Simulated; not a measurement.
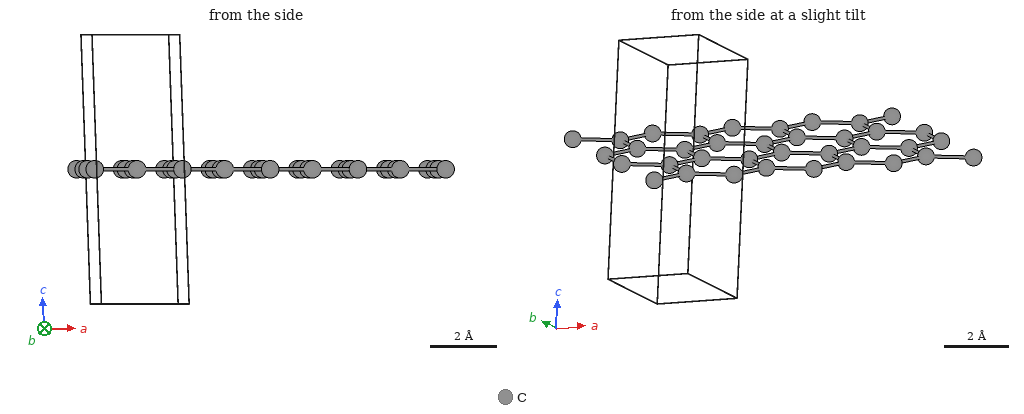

A ball-and-stick picture of a periodic sheet, seen from the side and from the side at a slight tilt. The surface normal points up in side views; the box is the simulation cell. 4×2 cells are drawn in the plane, with atoms at the edges repeated.

The cell holds 4 C.

Question: How far apart are the outermost atoms along the normal?

Answer: About 0.0 Å from the lowest to the highest atom, with about 8 Å of vacuum to the next image.

Question: How are the atoms bonded?

Answer: C is linked to three C in a distorted trigonal planar arrangement at about 1.4 to 1.5 Å. The bonds build C layers parallel to the surface.

The model was built from a structure listed in the Materials Project. The cell was then strained or its atoms displaced on purpose. The atoms were relaxed in a fixed cell with the program, DFT LDA, scalar-relativistic, plane waves, PAW.

The LDA relaxation behind this (4 atoms in its input) needed 1.8 min (wall time) on 2 threads of AMD EPYC 9R45 (Zen 5), with a peak memory of 2 GiB. The host was shared, so the time is rough. The program was a development build.
